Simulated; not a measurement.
# Atoms in SiSe₂

SiSe₂ in the monoclinic space group P2₁/c, a = 6.268 Å, b = 17.344 Å, c = 6.125 Å and β = 99.3°. Cell and atoms were relaxed with PBEsol.

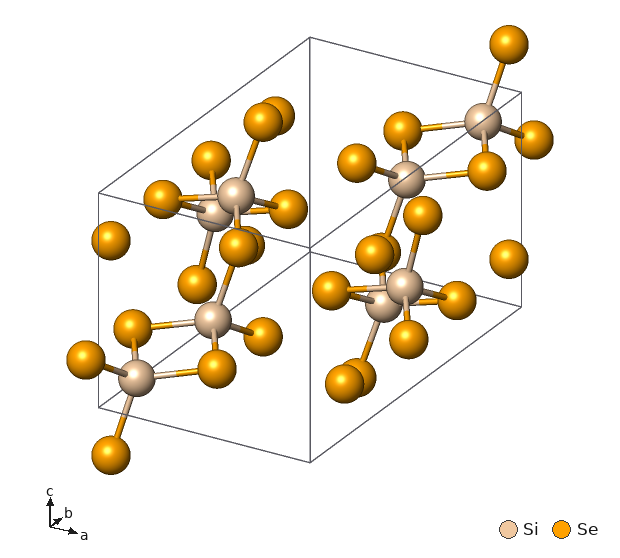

Thin lines mark the conventional cell. Atoms beyond the cell are drawn where they complete the neighbours of those inside.

**How many Se atoms surround each Si, and how are they arranged?** Four Se, at the corners of a distorted tetrahedron, 2.28–2.30 Å away.

**And seen from Se: to which atoms is it bound?** To two Si.

**Which formula do these two numbers give?** Each Si has 4 bonds to Se and each Se has 2 to Si, so there are 4/2 = 2 Se for each Si: SiSe₂.

The run says nothing on whether this crystal structure is the stable one.

The run (cell relaxation, PBEsol, SiSe2, 24 atoms, k-mesh 4×2×5, cutoff 420 eV) took 7.4 min on 4 threads of Arm Neoverse V1, shared host.
